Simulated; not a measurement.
**Charge state 0 of Zn_i (6-fold void) in ZnO (P6_3mc)**

Aim: the structure, spin and electronic states of Zn_i (6-fold void) in ZnO (P6_3mc) with charge 0. The model is a cell of 72 host atoms with 1 Zn put in.

Program: an electronic-structure code. Level of theory: plane-wave PAW DFT, r2SCAN; relaxation and single points of a defect supercell. Results are calculated unless marked as measured.

## (1) Starting point

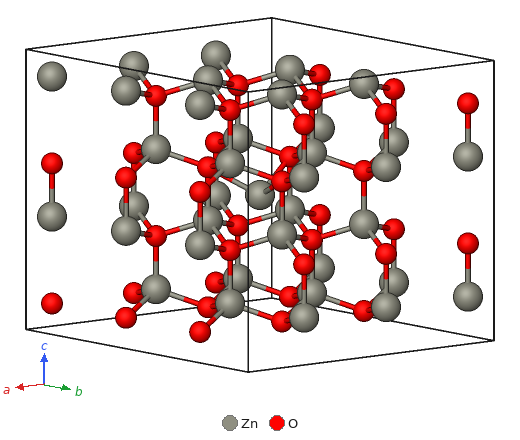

The cell as given, from a free direction (zinc grey, oxygen red). Bonds to atoms that aren't drawn are left out.

The cell holds 73 atoms: 37 Zn and 36 O. Its edges and angles: a = 9.705 Å, b = 9.705 Å, c = 10.424 Å, α = 90.0°, β = 90.0°, γ = 120.0°. It derives from ZnO (space group P6_3mc). Nearest the centre at fractional (0.667, 0.667, 0.095): Zn73 at 0.00 Å, O68 at 2.11 Å, O60 at 2.11 Å, Zn66 at 2.11 Å, O36 at 2.11 Å, Zn58 at 2.11 Å, Zn34 at 2.11 Å, Zn65 at 2.47 Å.

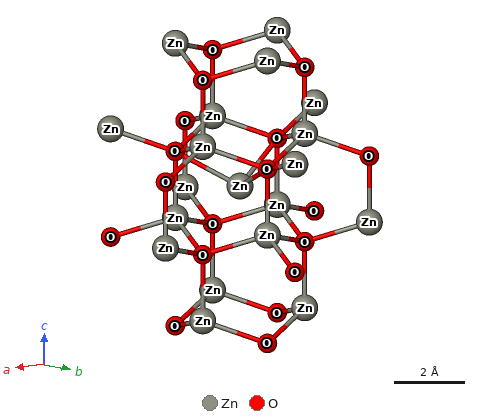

The atoms within 5 Å of the centre.

The host's dielectric constants go in as inputs: (5.30, 5.30, 5.34) for the electrons alone, (10.07, 10.07, 10.93) with the ions, from a response run on this crystal (DFPT, PBEsol) at that run's own cell.

The cell's shortest repeat is 9.7 Å.

## (2) Relaxing the atoms, r2SCAN

Each atom starts 0.05 Å or so off its site in a random direction: a symmetric start keeps its symmetry, and would miss off-centre moves and Jahn–Teller distortions. Forces are taken at one point at (¼, ¼, ¼).

Contents of q0.relax/input.yaml:

```yaml
crystal:
  lattice:
    - [9.70468648, 0.0, 0.0]
    - [-4.85234324, 8.40450503, 0.0]
    - [0.0, 0.0, 10.424417]
  atoms:
    - { symbol: Zn, position: [0.22222222, 0.11111111, 0.25020876] }
    - { symbol: Zn, position: [0.11111111, 0.22222222, 0.00020876] }
    - { symbol: O, position: [0.22222222, 0.11111111, 0.43994624] }
    - { symbol: O, position: [0.11111111, 0.22222222, 0.18994624] }
    - { symbol: Zn, position: [0.22222222, 0.11111111, 0.75020876] }
    - { symbol: Zn, position: [0.11111111, 0.22222222, 0.50020876] }
    - { symbol: O, position: [0.22222222, 0.11111111, 0.93994624] }
    - { symbol: O, position: [0.11111111, 0.22222222, 0.68994624] }
    - { symbol: Zn, position: [0.22222222, 0.44444444, 0.25020876] }
    - { symbol: Zn, position: [0.11111111, 0.55555556, 0.00020876] }
    - { symbol: O, position: [0.22222222, 0.44444444, 0.43994624] }
    - { symbol: O, position: [0.11111111, 0.55555556, 0.18994624] }
    - { symbol: Zn, position: [0.22222222, 0.44444444, 0.75020876] }
    - { symbol: Zn, position: [0.11111111, 0.55555556, 0.50020876] }
    - { symbol: O, position: [0.22222222, 0.44444444, 0.93994624] }
    - { symbol: O, position: [0.11111111, 0.55555556, 0.68994624] }
    - { symbol: Zn, position: [0.22222222, 0.77777778, 0.25020876] }
    - { symbol: Zn, position: [0.11111111, 0.88888889, 0.00020876] }
    - { symbol: O, position: [0.22222222, 0.77777778, 0.43994624] }
    - { symbol: O, position: [0.11111111, 0.88888889, 0.18994624] }
    - { symbol: Zn, position: [0.22222222, 0.77777778, 0.75020876] }
    - { symbol: Zn, position: [0.11111111, 0.88888889, 0.50020876] }
    - { symbol: O, position: [0.22222222, 0.77777778, 0.93994624] }
    - { symbol: O, position: [0.11111111, 0.88888889, 0.68994624] }
    - { symbol: Zn, position: [0.55555556, 0.11111111, 0.25020876] }
    - { symbol: Zn, position: [0.44444444, 0.22222222, 0.00020876] }
    - { symbol: O, position: [0.55555556, 0.11111111, 0.43994624] }
    - { symbol: O, position: [0.44444444, 0.22222222, 0.18994624] }
    - { symbol: Zn, position: [0.55555556, 0.11111111, 0.75020876] }
    - { symbol: Zn, position: [0.44444444, 0.22222222, 0.50020876] }
    - { symbol: O, position: [0.55555556, 0.11111111, 0.93994624] }
    - { symbol: O, position: [0.44444444, 0.22222222, 0.68994624] }
    - { symbol: Zn, position: [0.55555556, 0.44444444, 0.25020876] }
    - { symbol: Zn, position: [0.44444444, 0.55555556, 0.00020876] }
    - { symbol: O, position: [0.55555556, 0.44444444, 0.43994624] }
    - { symbol: O, position: [0.44444444, 0.55555556, 0.18994624] }
    - { symbol: Zn, position: [0.55555556, 0.44444444, 0.75020876] }
    - { symbol: Zn, position: [0.44444444, 0.55555556, 0.50020876] }
    - { symbol: O, position: [0.55555556, 0.44444444, 0.93994624] }
    - { symbol: O, position: [0.44444444, 0.55555556, 0.68994624] }
    - { symbol: Zn, position: [0.55555556, 0.77777778, 0.25020876] }
    - { symbol: Zn, position: [0.44444444, 0.88888889, 0.00020876] }
    - { symbol: O, position: [0.55555556, 0.77777778, 0.43994624] }
    - { symbol: O, position: [0.44444444, 0.88888889, 0.18994624] }
    - { symbol: Zn, position: [0.55555556, 0.77777778, 0.75020876] }
    - { symbol: Zn, position: [0.44444444, 0.88888889, 0.50020876] }
    - { symbol: O, position: [0.55555556, 0.77777778, 0.93994624] }
    - { symbol: O, position: [0.44444444, 0.88888889, 0.68994624] }
    - { symbol: Zn, position: [0.88888889, 0.11111111, 0.25020876] }
    - { symbol: Zn, position: [0.77777778, 0.22222222, 0.00020876] }
    - { symbol: O, position: [0.88888889, 0.11111111, 0.43994624] }
    - { symbol: O, position: [0.77777778, 0.22222222, 0.18994624] }
    - { symbol: Zn, position: [0.88888889, 0.11111111, 0.75020876] }
    - { symbol: Zn, position: [0.77777778, 0.22222222, 0.50020876] }
    - { symbol: O, position: [0.88888889, 0.11111111, 0.93994624] }
    - { symbol: O, position: [0.77777778, 0.22222222, 0.68994624] }
    - { symbol: Zn, position: [0.88888889, 0.44444444, 0.25020876] }
    - { symbol: Zn, position: [0.77777778, 0.55555556, 0.00020876] }
    - { symbol: O, position: [0.88888889, 0.44444444, 0.43994624] }
    - { symbol: O, position: [0.77777778, 0.55555556, 0.18994624] }
    - { symbol: Zn, position: [0.88888889, 0.44444444, 0.75020876] }
    - { symbol: Zn, position: [0.77777778, 0.55555556, 0.50020876] }
    - { symbol: O, position: [0.88888889, 0.44444444, 0.93994624] }
    - { symbol: O, position: [0.77777778, 0.55555556, 0.68994624] }
    - { symbol: Zn, position: [0.88888889, 0.77777778, 0.25020876] }
    - { symbol: Zn, position: [0.77777778, 0.88888889, 0.00020876] }
    - { symbol: O, position: [0.88888889, 0.77777778, 0.43994624] }
    - { symbol: O, position: [0.77777778, 0.88888889, 0.18994624] }
    - { symbol: Zn, position: [0.88888889, 0.77777778, 0.75020876] }
    - { symbol: Zn, position: [0.77777778, 0.88888889, 0.50020876] }
    - { symbol: O, position: [0.88888889, 0.77777778, 0.93994624] }
    - { symbol: O, position: [0.77777778, 0.88888889, 0.68994624] }
    - { symbol: Zn, position: [0.666667, 0.666667, 0.095078] }
  host:
    repeats: [3, 3, 2]
    atoms:
      - { symbol: Zn, position: [0.66666667, 0.33333333, 0.50041752] }
      - { symbol: Zn, position: [0.33333333, 0.66666667, 0.00041752] }
      - { symbol: O, position: [0.66666667, 0.33333333, 0.87989248] }
      - { symbol: O, position: [0.33333333, 0.66666667, 0.37989248] }
basis:
  ecutwfc: 500
  xc_grid: 2
hamiltonian:
  xc: r2scan
  pseudopotentials: { kind: paw, paw: { folder: soft_1 } }
kpoints:
  mp_grid: { grid: [1, 1, 1], shift: [0.25, 0.25, 0.25] }
scf:
  occupations: { method: fixed }
  max_iter: 60
output:
  forces: true
  charged_corrections:
    epsilon: [5.3, 5.3, 5.34]
    static_epsilon: [10.07, 10.07, 10.93]
    defect_position: [0.666667, 0.666667, 0.095078]
relax:
  f_tol: 0.02
  max_steps: 80
  random_displacement: { amplitude: 0.05, seed: 2136 }
checkpoint:
  write: "../q0.relax.run"
  compress: false
  write_wavefunctions: true
  write_every: 100000
```

Run with:

```bash
> dft run input.yaml --threads 4 --pin off --max-ram 15073MiB --backend cpu --events-out ev --progress --plain --runs-dir out
```

Numbers of over 12 decimals in the logs are rounded to 6 here.

Output:

```text
[... repeated set-up lines and file paths are left out, and long positions are rounded to six places ...]
Engine: dft, aarch64-unknown-linux-gnu
Pseudopotentials: kind: paw
Pseudopotential: Zn, paw, valence charge 12, recommended cutoff 500 eV (meta_gga), soft_1/Zn.paw
Pseudopotential: O, paw, valence charge 6, recommended cutoff 500 eV (meta_gga), soft_1/O.paw
Functional definition: r2SCAN
  parameter k0 = 0.174
  parameter k1 = 0.065
  parameter a1 = 4.9479
  exchange = r2scan_x(k0 = k0, k1 = k1, a1 = a1)
  correlation = r2scan_c
Crystal: 73 atoms, lattice volume = 850.248 Å³
Basis set: ecut = 500 eV, 21561 PW (Γ), exchange–correlation on 144×144×160 points (8 copies of the dense FFT grid, shifted against one another)
Bands: 403, of which v1, the nominal top of the filled ones, is band 330 counted from 1 (329 counted from 0)
Symmetry: 1 space group operations
k-points: 1
Non-local potential: Zn, projectors of the file, l = 0: 2, l = 1: 2, l = 2: 3, l = 3: 1
Non-local potential: O, projectors of the file, l = 0: 2, l = 1: 2, l = 2: 1
PAW form: soft (Blöchl's): semilocal exchange-correlation on the pseudo side does not see the compensation charge
PAW frozen core: Zn, regenerated for the run's functional (the file was generated under x = pbe(κ = 0.804, μ = 0.219515), c = pbe(β = 0.066725))
PAW frozen core: O, regenerated for the run's functional (the file was generated under x = pbe(κ = 0.804, μ = 0.219515), c = pbe(β = 0.066725))
PAW one-centre angular grid: Zn, 590 points (default); XC on 160 Gauss nodes
PAW one-centre angular grid: O, 302 points (default); XC on 160 Gauss nodes
Initial density: superposition of atomic densities (chi_scale 0.1, normalization cell, long waves kept (reshape's long-wave potential 0.35 eV rms))
Initial wavefunctions: pseudopotential atomic-orbital guess
Functional: x = r2scan, c = r2scan; τ floored in thin density (d = 2e-4 eV/Å³)
SCF iter   1: F=—  HF=-143555.087739 eV  |F-HF|=—  |Δ(HF+E_count)|=         —  Δρ=1.23e-1  dr2=7.22e1  dr2_τ=1.55e0  ethr=3.10e-3  ⟨swp⟩=5.0  Hψ=1503  notcnv=0  defer=70
preconditioner: auto → Resta (q_TF=auto, 2.616 Å⁻¹)  ε∞=5.8  [insulator: Δε(μ)=1.414 eV  Ē_g=14.900 eV  n_scr=242 (ndim 8)  ℏωp=32.7 eV  f_vac=0.000  ε∞_Penn≈5.8]
SCF iter   2: F=—  HF=-143537.600545 eV  |F-HF|=—  |Δ(HF+E_count)|=    1.75e1  Δρ=2.96e-2  dr2=7.08e0  dr2_τ=3.12e-1  ethr=3.10e-3  ⟨swp⟩=3.0  Hψ=742  notcnv=0  defer=71
SCF iter   3: F=—  HF=-143536.760462 eV  |F-HF|=—  |Δ(HF+E_count)|=   8.40e-1  Δρ=2.12e-2  dr2=3.17e0  dr2_τ=6.89e-2  ethr=1.07e-3  ⟨swp⟩=2.0  Hψ=737  notcnv=0  defer=70
SCF iter   4: F=—  HF=-143536.749163 eV  |F-HF|=—  |Δ(HF+E_count)|=   1.13e-2  Δρ=8.22e-3  dr2=2.64e-1  dr2_τ=1.16e-2  ethr=4.80e-4  ⟨swp⟩=3.0  Hψ=634  notcnv=0  defer=71
SCF iter   5: F=—  HF=-143536.963880 eV  |F-HF|=—  |Δ(HF+E_count)|=   2.15e-1  Δρ=3.76e-3  dr2=1.11e-1  dr2_τ=7.63e-3  ethr=4.01e-5  ⟨swp⟩=3.0  Hψ=737  notcnv=0  defer=71
SCF iter   6: F=—  HF=-143536.933169 eV  |F-HF|=—  |Δ(HF+E_count)|=   3.07e-2  Δρ=1.39e-3  dr2=9.97e-3  dr2_τ=1.16e-4  ethr=1.69e-5  ⟨swp⟩=2.0  Hψ=660  notcnv=0  defer=71
SCF iter   7: F=—  HF=-143536.937698 eV  |F-HF|=—  |Δ(HF+E_count)|=   4.53e-3  Δρ=6.40e-4  dr2=2.29e-3  dr2_τ=1.54e-4  ethr=1.51e-6  ⟨swp⟩=2.0  Hψ=668  notcnv=0  defer=71
SCF iter   8: F=—  HF=-143536.937129 eV  |F-HF|=—  |Δ(HF+E_count)|=   5.69e-4  Δρ=2.08e-4  dr2=2.60e-4  dr2_τ=1.13e-5  ethr=3.47e-7  ⟨swp⟩=2.0  Hψ=667  notcnv=0  defer=71
SCF iter   9: F=—  HF=-143536.937153 eV  |F-HF|=—  |Δ(HF+E_count)|=   2.41e-5  Δρ=8.22e-5  dr2=5.09e-5  dr2_τ=3.07e-6  ethr=3.94e-8  ⟨swp⟩=2.0  Hψ=666  notcnv=0  defer=71
SCF iter  10: F=—  HF=-143536.937147 eV  |F-HF|=—  |Δ(HF+E_count)|=   5.98e-6  Δρ=4.20e-5  dr2=1.21e-5  dr2_τ=1.10e-6  ethr=1.52e-9  ⟨swp⟩=5.0  Hψ=1397  notcnv=0
SCF iter  11: F=-143536.937145 eV  HF=-143536.937146 eV  |F-HF|=1.37e-6  |Δ(HF+E_count)|=   7.25e-7  Δρ=2.03e-5  dr2=1.88e-6  dr2_τ=6.51e-8  ethr=1.52e-9  ⟨swp⟩=4.0  Hψ=1360  notcnv=0
SCF 1 converged in 11 iterations: F = -143536.937145 eV  dr2 = 1.88e-6
  greatest PAW one-centre occupation: 0.990 electrons in one spin orbital (limit 2), on the Zn atom at site 72 (counted from 0), in its partial waves of l = 2
relax step   1: F+E_penalty+E_count = -143536.93714460 eV  Δ(F+E_penalty+E_count) = +0.000e0 eV  max|allowed force component| = 3.996e0 eV/Å  Δτ_max = 0.0000 Å  (11 SCF iters, dr2 threshold 1.00e-5 eV, accepted)
[... the SCF cycles and remarks between the steps are left out from here to the last step ...]
relax step   2: F+E_penalty+E_count = -143538.63080315 eV  Δ(F+E_penalty+E_count) = -1.694e0 eV  max|allowed force component| = 2.163e0 eV/Å  Δτ_max = 0.1054 Å  (7 SCF iters, dr2 threshold 1.00e-4 eV, accepted)
relax step   3: F+E_penalty+E_count = -143539.77037980 eV  Δ(F+E_penalty+E_count) = -1.140e0 eV  max|allowed force component| = 1.583e-1 eV/Å  Δτ_max = 0.1576 Å  (7 SCF iters, dr2 threshold 1.00e-4 eV, accepted)
relax step   4: F+E_penalty+E_count = -143539.78194684 eV  Δ(F+E_penalty+E_count) = -1.157e-2 eV  max|allowed force component| = 1.058e-1 eV/Å  Δτ_max = 0.0499 Å  (7 SCF iters, dr2 threshold 1.57e-6 eV, accepted)
relax step   5: F+E_penalty+E_count = -143539.78463215 eV  Δ(F+E_penalty+E_count) = -2.685e-3 eV  max|allowed force component| = 4.078e-2 eV/Å  Δτ_max = 0.0259 Å  (7 SCF iters, dr2 threshold 7.00e-7 eV, accepted)
relax step   6: F+E_penalty+E_count = -143539.78350982 eV  Δ(F+E_penalty+E_count) = +1.122e-3 eV  max|allowed force component| = 3.543e-2 eV/Å  Δτ_max = 0.0257 Å  (7 SCF iters, rejected (line search))
relax step   7: F+E_penalty+E_count = -143539.78511047 eV  Δ(F+E_penalty+E_count) = -4.783e-4 eV  max|allowed force component| = 2.161e-2 eV/Å  Δτ_max = 0.0128 Å  (7 SCF iters, accepted)
SCF iter   1: F=—  HF=-143539.783906 eV  |F-HF|=—  |Δ(HF+E_count)|=         —  Δρ=4.88e-4  dr2=1.90e-3  dr2_τ=6.26e-3  ethr=1.11e-6  ⟨swp⟩=5.0  Hψ=914  notcnv=0  defer=71
SCF iter   2: F=—  HF=-143539.784719 eV  |F-HF|=—  |Δ(HF+E_count)|=   8.13e-4  Δρ=2.40e-4  dr2=3.46e-4  dr2_τ=1.21e-5  ethr=2.88e-7  ⟨swp⟩=2.0  Hψ=771  notcnv=0  defer=71
SCF iter   3: F=—  HF=-143539.784715 eV  |F-HF|=—  |Δ(HF+E_count)|=   4.48e-6  Δρ=7.52e-5  dr2=4.78e-5  dr2_τ=4.74e-6  ethr=5.24e-8  ⟨swp⟩=2.0  Hψ=666  notcnv=0  defer=67
SCF iter   4: F=—  HF=-143539.785410 eV  |F-HF|=—  |Δ(HF+E_count)|=   6.96e-4  Δρ=2.51e-5  dr2=3.73e-6  dr2_τ=3.12e-7  ethr=7.25e-9  ⟨swp⟩=2.0  Hψ=666  notcnv=0  defer=67
SCF iter   5: F=—  HF=-143539.785411 eV  |F-HF|=—  |Δ(HF+E_count)|=   8.40e-7  Δρ=8.93e-6  dr2=6.56e-7  dr2_τ=2.30e-8  ethr=5.65e-10  ⟨swp⟩=2.0  Hψ=666  notcnv=0  defer=67
SCF iter   6: F=—  HF=-143539.785411 eV  |F-HF|=—  |Δ(HF+E_count)|=   3.82e-8  Δρ=4.94e-6  dr2=2.03e-7  dr2_τ=7.45e-9  ethr=9.94e-11  ⟨swp⟩=2.0  Hψ=666  notcnv=0  defer=67
SCF iter   7: F=-143539.785411 eV  HF=-143539.785411 eV  |F-HF|=2.33e-10  |Δ(HF+E_count)|=   3.34e-8  Δρ=1.85e-6  dr2=2.37e-8  dr2_τ=6.00e-10  ethr=1.52e-11  ⟨swp⟩=4.0  Hψ=1361  notcnv=0
SCF 8 converged in 7 iterations: F = -143539.785411 eV  dr2 = 2.37e-8
relax step   8: F+E_penalty+E_count = -143539.78541117 eV  Δ(F+E_penalty+E_count) = -3.007e-4 eV  max|allowed force component| = 7.169e-3 eV/Å  Δτ_max = 0.0059 Å  (7 SCF iters, accepted)
NSCF: frozen V_eff on 1 k-points
the band table was solved once a step of the walk had ended and its energy, with any forces and stress, was formed, with the checks that follow a solve (1549 applications of the Hamiltonian). They found nothing against the state; [...]
iter 1 solved again at ethr=3.62e-12 eV; its pass at ethr=3.10e-3 eV (dr2=2.39e-8 eV) is discarded
SCF iter   1: F=—  HF=-143539.785411 eV  |F-HF|=—  |Δ(HF+E_count)|=         —  Δρ=1.85e-6  dr2=2.37e-8  dr2_τ=6.00e-10  ethr=3.62e-12  ⟨swp⟩=3.0  Hψ=1504  notcnv=0
SCF iter   2: F=-143539.785411 eV  HF=-143539.785411 eV  |F-HF|=1.16e-10  |Δ(HF+E_count)|=   5.01e-9  Δρ=9.77e-7  dr2=9.44e-9  dr2_τ=1.44e-10  ethr=3.59e-12  ⟨swp⟩=4.0  Hψ=1032  notcnv=0
SCF 9 converged in 2 iterations: F = -143539.785411 eV  dr2 = 9.44e-9
NSCF: frozen V_eff on 1 k-points
the band table was solved once a step of the walk had ended and its energy, with any forces and stress, was formed, with the checks that follow a solve (1126 applications of the Hamiltonian). They found nothing against the state; [...]
SCF converged after 2 iterations
Free energy (F): -143539.785411 eV
Harris-Foulkes:  -143539.785411 eV  (|F-HF|=1.16e-10)
Internal energy: -143539.785411 eV  (E = F + TS)
E sigma→0 (E₀):  -143539.785411 eV
Fermi energy:    9.473942 eV
--- Per-component energies (eV) ---
  E_band       = 1019.711436
  E_kinetic    = 11505.899850
  E_local      = -81541.797397  (includes V_loc(G=0)·N_el)
  E_nonlocal   = 32634.489966
  E_hartree    = 30768.457017
  E_xc         = -5122.349239
  E_vxc        = -5547.615584  (∫ρ·V_xc dr)
  E_paw        = -76917.405678  (= ΣΔE_a)
  E_vpaw       = -17894.083060  (= ΣTr[D̂ρ^β])
  E_aug_tail   = 0.011815  (compensation charges beyond the density's cutoff)
  E_vtau       = 325.891045  (kinetic-family band-sum trace: ∫τ·v_τ [+ j·A + Jᵃ·Aᵃ] dr)
  E_ewald      = -54859.185041
  E_core_change = -7.906705  (= ΣΔE_core)
  E_smearing   = -0.000000  (= −TS)
  E_closure    = -0.000000  (closes the sum)
  Σ components = -143539.785411   (vs F -143539.785411, Δ=0.00e0)
--- Forces (eV/Å), atoms counted from 1 ---
  atom   1  Zn     0.00598139    -0.00221104     0.00284385
  atom   2  Zn     0.00142095    -0.00074688    -0.00411918
  [... 30 atoms left out ...]
  atom  33  Zn     0.00232546    -0.00254683     0.00539787
  atom  34  Zn    -0.00114209    -0.00146891    -0.00001499
  [... 1 atom left out ...]
  atom  36  O      0.00041761     0.00037416    -0.00474710
  [... 4 atoms left out ...]
  atom  41  Zn    -0.00520497     0.00251642     0.00610395
  [... 16 atoms left out ...]
  atom  58  Zn     0.00213665    -0.00125310     0.00087083
  [... 1 atom left out ...]
  atom  60  O     -0.00504190     0.00291982    -0.00546259
  [... 4 atoms left out ...]
  atom  65  Zn     0.00484850    -0.00175661     0.00569574
  atom  66  Zn     0.00010944     0.00392710    -0.00264156
  [... 1 atom left out ...]
  atom  68  O      0.00001723     0.00169855    -0.00706629
  [... 4 atoms left out ...]
  atom  73  Zn    -0.00001080    -0.00168486    -0.00226707
  max |Σ_I F_I| component: 2.90e-3 eV/Å
--- Band table (eV) ---
  k-point 0: bands = ["-11.9886", "-11.8560", "-11.7949", "-11.7475", [... 395 left out ...] "17.8546", "17.9255", "17.9994", "18.0688"]
--- Relaxed structure (8 steps of the walk, 7 accepted, 0 SCFs on fresh bases) ---
  F+E_penalty+E_count = -143539.78541117 eV   max|allowed force component| = 7.169e-3 eV/Å
  atoms:
    - { symbol: Zn, position: [0.221899, 0.112172, 0.250050] }
    - { symbol: Zn, position: [0.112614, 0.221953, 0.000350] }
    [... 30 atoms left out ...]
    - { symbol: Zn, position: [0.546698, 0.427370, 0.264149] }
    - { symbol: Zn, position: [0.430178, 0.548193, -0.018956] }
    [... 1 atom left out ...]
    - { symbol: O, position: [0.449172, 0.559244, 0.191931] }
    [... 4 atoms left out ...]
    - { symbol: Zn, position: [0.546176, 0.788204, 0.264700] }
    [... 16 atoms left out ...]
    - { symbol: Zn, position: [0.784971, 0.547845, -0.018146] }
    [... 1 atom left out ...]
    - { symbol: O, position: [0.775294, 0.558999, 0.191749] }
    [... 4 atoms left out ...]
    - { symbol: Zn, position: [0.907161, 0.787562, 0.264648] }
    - { symbol: Zn, position: [0.785732, 0.905171, -0.019416] }
    [... 1 atom left out ...]
    - { symbol: O, position: [0.775332, 0.885442, 0.192617] }
    [... 4 atoms left out ...]
    - { symbol: Zn, position: [0.666953, 0.668816, 0.111957] }
```

Elapsed: 4.4 min, on 4 threads of Arm Neoverse V2, shared host; peak memory 2.8 GiB; 17 min of CPU time.

(Part 1 of 2 ends here.)

[Logs are printed without paths, hosts, clocks, repeated set-up lines and the standing remarks that a program may print on its own settings, such as how far it seeks lower states.]

[Hosts, paths, dates, database ids (printed as entryN), source tags and the programs' standing remarks are cut or masked in the printed files.]

[A defect's name tells the site on which it was built; relaxed atoms can leave that site.]

[For some hosts the program warned that the k-mesh of the response run may be too coarse for force constants and the static dielectric constant; such warnings are not shown here.]
